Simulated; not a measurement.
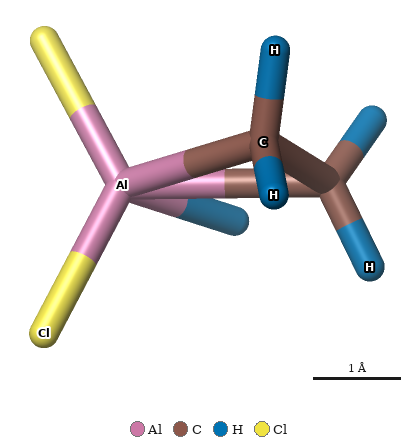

Fig. 1: The structure as given in the input (stick view, seen at a tilt). Sticks mark near contacts. Bond lengths as drawn: Al–C 2.11 to 2.38 Å, Al–Cl 2.02 Å, Al–H 1.71 Å, C–C 1.43 Å and C–H 1.08 to 1.09 Å.

Run report: C$_{2}$H$_{5}$AlCl$_{2}$, geometry relaxation

The run: geometry relaxation of C$_{2}$H$_{5}$AlCl$_{2}$. Method and program: RKS PBE0-D4/def2-SVP.

The input holds or restrains some coordinates. Forces given for the steps count only the free coordinates.

The input
```yaml
crystal:
  periodic: [false, false, false]
  atoms:
    - {symbol: Al, position_ang: [-0.787000, -1.035100, 0.265900]}
    - {symbol: C, position_ang: [0.362800, 0.680000, 0.691600]}
    - {symbol: C, position_ang: [0.584800, 0.640100, -0.725100]}
    - {symbol: H, position_ang: [-0.245900, -0.648300, -1.304100]}
    - {symbol: Cl, position_ang: [-2.767000, -0.639200, 0.368600]}
    - {symbol: Cl, position_ang: [0.159000, -2.720700, 0.858100]}
    - {symbol: H, position_ang: [1.258400, 0.521800, 1.283800]}
    - {symbol: H, position_ang: [-0.181700, 1.555600, 1.029700]}
    - {symbol: H, position_ang: [0.080900, 1.350700, -1.364100]}
    - {symbol: H, position_ang: [1.535800, 0.295200, -1.104300]}
basis:
  gaussian: {orbitals: def2-SVP}
hamiltonian: {xc: pbe0, dispersion: d4}
relax: {f_tol: 0.04, max_steps: 150, escape_saddle: false, constraints: [{distance: [0, 3]}, {distance: [0, 1]}, {distance: [2, 3]}]}
```

Hardware: 4 threads of Intel Xeon @ 2.50GHz, 180 GiB of memory available, shared host.

Launch command:
```bash
dft run in.yaml --threads 4 --pin off --events-out ev --progress --plain --max-ram 9574MiB
```

The program's output
```
Functional definition: PBE0
  name "PBE0"
  cite "Adamo & Barone, J. Chem. Phys. 110, 6158 (1999) doi:10.1063/1.478522"
  cite "Perdew, Burke & Ernzerhof, Phys. Rev. Lett. 77, 3865 (1996) doi:10.1103/PhysRevLett.77.3865"
  parent pbe
  parameter a = 0.25
  parameter kappa = 0.804
  parameter beta = 0.06672455060314922
  exchange = (1 - a)*pbe_x(kappa = kappa, mu = beta*pi^2/3) + a*exact_x
  correlation = pbe_c(beta = beta)
1113 factors; integrals over basis functions are off by at most 3.7e-4 eV
mean field evaluation 1: about -33769.0008 eV, gradient 4.6e1 eV
mean field evaluation 2: about -33765.2720 eV, gradient 5.7e1 eV
mean field evaluation 4: about -33774.6092 eV, gradient 2.0e0 eV
mean field evaluation 8: about -33774.6346 eV, gradient 1.2e-1 eV
mean field evaluation 16: about -33774.6346 eV, gradient 1.7e-5 eV
mean field -33774.63459406 eV, -1241.1949280620 hartree, gradient 1.7e-5 eV, S^2 0.000000; 0 other end points of the search recorded, 0 dependent functions left out
the calculation of the forces begins
reference -33774.63462270 eV, -1241.1949291146 hartree; 32, 32 occupied and 75, 75 virtual orbitals, 1113 factors
relax step   1: F+E_penalty+E_count = -33774.85495325 eV  Δ(F+E_penalty+E_count) = +0.000e0 eV  max|allowed force component| = 1.675e0 eV/Å  Δτ_max = 0.0000 Å  (27 SCF iters, accepted)
  distance Al 0 - H 3 held at 1.705082 Å   reaction = +1.4726e-1 eV/Å
  distance Al 0 - C 1 held at 2.108276 Å   reaction = +1.4837e0 eV/Å
  distance C 2 - H 3 held at 1.638682 Å   reaction = +1.1859e0 eV/Å
these checks for a lower state are left out or cut short: starts, cluster_reference, orbital_swaps, neighbouring_geometries, increment
1113 factors; integrals over basis functions are off by at most 4.3e-4 eV
mean field -33774.87719202 eV, -1241.2038433728 hartree, gradient 2.4e-5 eV, S^2 0.000000; 0 other end points of the search recorded, 0 dependent functions left out
the calculation of the forces begins
reference -33774.87722069 eV, -1241.2038444264 hartree; 32, 32 occupied and 75, 75 virtual orbitals, 1113 factors
relax step   2: F+E_penalty+E_count = -33775.09290959 eV  Δ(F+E_penalty+E_count) = -2.380e-1 eV  max|allowed force component| = 5.282e-1 eV/Å  Δτ_max = 0.1266 Å  (29 SCF iters, accepted)
  distance Al 0 - H 3 held at 1.705082 Å   reaction = -1.1558e-1 eV/Å
  distance Al 0 - C 1 held at 2.108276 Å   reaction = +7.1235e-1 eV/Å
  distance C 2 - H 3 held at 1.638682 Å   reaction = +9.5194e-1 eV/Å
these checks for a lower state are left out or cut short: starts, cluster_reference, orbital_swaps, neighbouring_geometries, increment
1113 factors; integrals over basis functions are off by at most 4.3e-4 eV
mean field -33774.90736900 eV, -1241.2049523563 hartree, gradient 8.3e-6 eV, S^2 0.000000; 0 other end points of the search recorded, 0 dependent functions left out
the calculation of the forces begins
reference -33774.90739774 eV, -1241.2049534125 hartree; 32, 32 occupied and 75, 75 virtual orbitals, 1113 factors
relax step   3: F+E_penalty+E_count = -33775.12235008 eV  Δ(F+E_penalty+E_count) = -2.944e-2 eV  max|allowed force component| = 2.032e-1 eV/Å  Δτ_max = 0.0854 Å  (29 SCF iters, accepted)
  distance Al 0 - H 3 held at 1.705082 Å   reaction = -2.2410e-1 eV/Å
  distance Al 0 - C 1 held at 2.108276 Å   reaction = +8.8799e-1 eV/Å
  distance C 2 - H 3 held at 1.638682 Å   reaction = +8.4204e-1 eV/Å
these checks for a lower state are left out or cut short: starts, cluster_reference, orbital_swaps, neighbouring_geometries, increment
1113 factors; integrals over basis functions are off by at most 4.3e-4 eV
mean field evaluation 32: about -33774.8886 eV, gradient 1.6e0 eV
mean field -33774.91445835 eV, -1241.2052128851 hartree, gradient 7.7e-6 eV, S^2 0.000000; 0 other end points of the search recorded, 0 dependent functions left out
the calculation of the forces begins
reference -33774.91448696 eV, -1241.2052139366 hartree; 32, 32 occupied and 75, 75 virtual orbitals, 1113 factors
relax step   4: F+E_penalty+E_count = -33775.13027870 eV  Δ(F+E_penalty+E_count) = -7.929e-3 eV  max|allowed force component| = 1.243e-1 eV/Å  Δτ_max = 0.0282 Å  (30 SCF iters, accepted)
  distance Al 0 - H 3 held at 1.705082 Å   reaction = -9.2009e-2 eV/Å
  distance Al 0 - C 1 held at 2.108276 Å   reaction = +9.2316e-1 eV/Å
  distance C 2 - H 3 held at 1.638682 Å   reaction = +9.0503e-1 eV/Å
these checks for a lower state are left out or cut short: starts, cluster_reference, orbital_swaps, neighbouring_geometries, increment
1113 factors; integrals over basis functions are off by at most 4.3e-4 eV
mean field -33774.91576216 eV, -1241.2052607991 hartree, gradient 1.2e-5 eV, S^2 0.000000; 0 other end points of the search recorded, 0 dependent functions left out
the calculation of the forces begins
reference -33774.91579080 eV, -1241.2052618516 hartree; 32, 32 occupied and 75, 75 virtual orbitals, 1113 factors
relax step   5: F+E_penalty+E_count = -33775.13169813 eV  Δ(F+E_penalty+E_count) = -1.419e-3 eV  max|allowed force component| = 2.151e-2 eV/Å  Δτ_max = 0.0093 Å  (25 SCF iters, accepted)
  distance Al 0 - H 3 held at 1.705082 Å   reaction = -9.0964e-2 eV/Å
  distance Al 0 - C 1 held at 2.108276 Å   reaction = +8.8528e-1 eV/Å
  distance C 2 - H 3 held at 1.638682 Å   reaction = +8.5176e-1 eV/Å
```

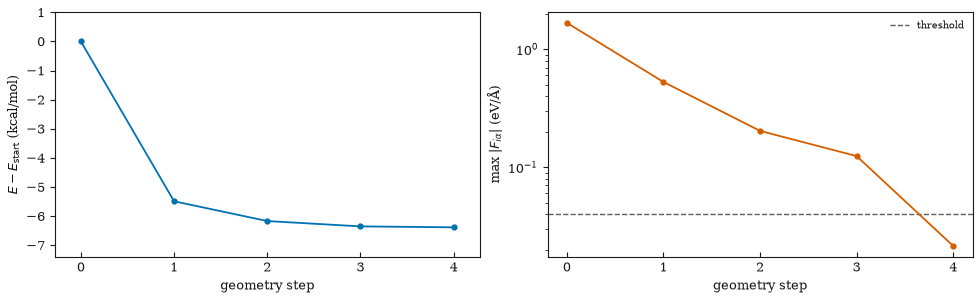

Fig. 2: Progress of the restrained relaxation, step by step (the first geometry is step 0 here and step 1 in the log).

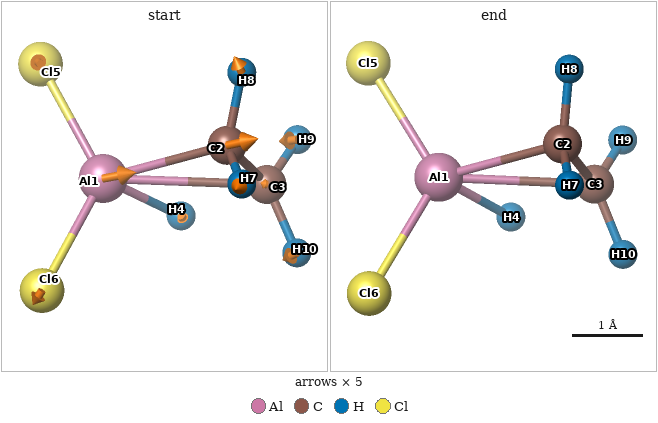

Fig. 3: Before (left) and after (right) the restrained relaxation, at one scale (ball-and-stick view, seen at a tilt). The orange arrows give the displacements, magnified 5 times. The largest moves after the best rigid fit, 0.11 Å, are those of Al1 and C2. By element the largest moves are Al 0.11 Å, C 0.11 Å, H 0.07 Å, Cl 0.06 Å. Distances before and after: Al1–C3 2.381 → 2.269 Å, Al1–Cl5 2.022 → 2.105 Å, C3–H10 1.080 → 1.096 Å, C2–H7 1.085 → 1.094 Å. Among the angles that change: Al1–C2–H7 116.2° → 110.5°, H7–C2–H8 111.2° → 116.6°, Al1–C2–C3 82.1° → 77.1°. Over 4 geometry steps the energy falls by 6.38 kcal/mol. The largest force component goes from 1.7 to 0.022 eV/Å. (Atoms are counted from 1 in the order of the input.)

```
1113 factors; integrals over basis functions are off by at most 4.3e-4 eV
mean field -33774.91576216 eV, -1241.2052607991 hartree, gradient 1.2e-5 eV, S^2 0.000000; 1 other end points of the search recorded, 0 dependent functions left out
the calculation of the forces begins
reference -33774.91579080 eV, -1241.2052618516 hartree; 32, 32 occupied and 75, 75 virtual orbitals, 1113 factors
Total energy: -33775.13172677 eV, -1241.2131973521 hartree
Atom 0 at    -0.725793    -0.949114     0.274084 Å, force     0.458948     0.701543     0.246868 eV/Å
Atom 1 at     0.423305     0.764111     0.709129 Å, force    -0.484680    -0.723081    -0.185337 eV/Å
Atom 2 at     0.572991     0.629572    -0.711481 Å, force    -0.420588    -0.663063    -0.311461 eV/Å
Atom 3 at    -0.237225    -0.652372    -1.332325 Å, force     0.457906     0.692553     0.220282 eV/Å
Atom 4 at    -2.808661    -0.646359     0.329696 Å, force    -0.007170     0.002306     0.015439 eV/Å
Atom 5 at     0.165317    -2.770428     0.841491 Å, force     0.000514    -0.003384     0.016997 eV/Å
Atom 6 at     1.282597     0.501142     1.332685 Å, force     0.004645    -0.006210     0.004357 eV/Å
Atom 7 at    -0.216626     1.572948     1.073311 Å, force    -0.008120     0.002920     0.002074 eV/Å
Atom 8 at     0.033966     1.303590    -1.386230 Å, force    -0.003834     0.000391    -0.004813 eV/Å
Atom 9 at     1.510228     0.247010    -1.130259 Å, force     0.002380    -0.003975    -0.004406 eV/Å
Dipole moment:     0.476503     0.597717    -0.286677 e Å
```

Trajectory as extended XYZ (Å, eV, eV/Å), 5 frames, from step=1 to step=5
```
10
Properties=species:S:1:pos:R:3:forces:R:3 step=1 energy=-33774.85495
Al   -0.7870   -1.0351    0.2659    1.6868   2.3608  -0.1021
C     0.3628    0.6800    0.6916   -0.0896  -0.1490  -0.0140
C     0.5848    0.6401   -0.7251   -1.0464  -1.3816   0.2940
H    -0.2459   -0.6483   -1.3041    0.6284   0.8067  -0.2711
Cl   -2.7670   -0.6392    0.3686   -1.6750   0.1694   0.0099
Cl    0.1590   -2.7207    0.8581    0.6660  -1.5000   0.4068
H     1.2584    0.5218    1.2838    0.2543  -0.3538   0.2897
H    -0.1817    1.5556    1.0297   -0.4746   0.1664   0.1639
H     0.0809    1.3507   -1.3641   -0.3570   0.2127  -0.4554
H     1.5358    0.2952   -1.1043    0.4070  -0.3317  -0.3217
10
Properties=species:S:1:pos:R:3:forces:R:3 step=2 energy=-33775.09291
Al   -0.7206   -0.9422    0.2642    0.2595   0.4699   0.4523
C     0.4177    0.7665    0.7434   -0.3018  -0.5820  -0.6902
C     0.5684    0.6258   -0.6896   -0.5272  -0.7910  -0.3789
H    -0.2348   -0.6444   -1.3429    0.3923   0.6461   0.4429
Cl   -2.8157   -0.6431    0.2939    0.1612  -0.0327   0.0264
Cl    0.1843   -2.7788    0.8004   -0.0861   0.1384  -0.0119
H     1.3045    0.5529    1.3496   -0.0552  -0.1523  -0.0290
H    -0.1809    1.6161    1.0892   -0.1154  -0.1079  -0.0399
H    -0.0012    1.2567   -1.3855    0.2119   0.1528   0.1351
H     1.4787    0.1906   -1.1227    0.0609   0.2587   0.0932
10
Properties=species:S:1:pos:R:3:forces:R:3 step=3 energy=-33775.12235
Al   -0.7325   -0.9561    0.2778    0.4027   0.6629   0.4197
C     0.4163    0.7573    0.7129   -0.4705  -0.7272  -0.2970
C     0.5672    0.6194   -0.7147   -0.2809  -0.4735  -0.3691
H    -0.2483   -0.6617   -1.3304    0.5727   0.8446   0.1932
Cl   -2.8244   -0.6573    0.3337    0.1372  -0.0256  -0.0061
Cl    0.1641   -2.7862    0.8403   -0.0654   0.1177  -0.0389
H     1.2887    0.5147    1.3302   -0.0586  -0.0393  -0.0355
H    -0.2068    1.5856    1.0688   -0.0097  -0.0745  -0.0269
H     0.0535    1.3222   -1.3890   -0.0364  -0.2032   0.0972
H     1.5223    0.2622   -1.1296   -0.1910  -0.0820   0.0634
10
Properties=species:S:1:pos:R:3:forces:R:3 step=4 energy=-33775.13028
Al   -0.7266   -0.9476    0.2832    0.4825   0.7233   0.2110
C     0.4246    0.7665    0.7094   -0.5033  -0.7627  -0.2345
C     0.5757    0.6326   -0.7131   -0.5148  -0.7721  -0.2129
H    -0.2397   -0.6509   -1.3237    0.4776   0.7098   0.1864
Cl   -2.8111   -0.6467    0.3235    0.0094  -0.0020   0.0292
Cl    0.1692   -2.7726    0.8353   -0.0129   0.0148   0.0245
H     1.2826    0.4999    1.3323    0.0220   0.0155   0.0210
H    -0.2174    1.5737    1.0720    0.0025   0.0292   0.0180
H     0.0334    1.3025   -1.3879    0.0023   0.0324  -0.0243
H     1.5093    0.2428   -1.1309    0.0347   0.0119  -0.0184
10
Properties=species:S:1:pos:R:3:forces:R:3 step=5 energy=-33775.13170
Al   -0.7258   -0.9491    0.2741    0.4589   0.7015   0.2469
C     0.4233    0.7641    0.7091   -0.4847  -0.7231  -0.1853
C     0.5730    0.6296   -0.7115   -0.4206  -0.6631  -0.3115
H    -0.2372   -0.6524   -1.3323    0.4579   0.6926   0.2203
Cl   -2.8087   -0.6464    0.3297   -0.0072   0.0023   0.0154
Cl    0.1653   -2.7704    0.8415    0.0005  -0.0034   0.0170
H     1.2826    0.5011    1.3327    0.0046  -0.0062   0.0044
H    -0.2166    1.5729    1.0733   -0.0081   0.0029   0.0021
H     0.0340    1.3036   -1.3862   -0.0038   0.0004  -0.0048
H     1.5102    0.2470   -1.1303    0.0024  -0.0040  -0.0044
```

Summary

| quantity | value |
| --- | --- |
| outcome | converged under the restraints of the input |
| total energy | −33775.1317 eV |
| mean-field energy | −33774.9158 eV |
| dispersion energy | −0.2159 eV |
| SCF solution under orbital rotations | stable |
| largest force (length of the vector) at the end, held atoms and coordinates included | 0.890 eV/Å |
| dipole moment | 3.92 D |
| wall time | 25 s (CPU time 73 s) |
| peak memory | 0.26 GiB |
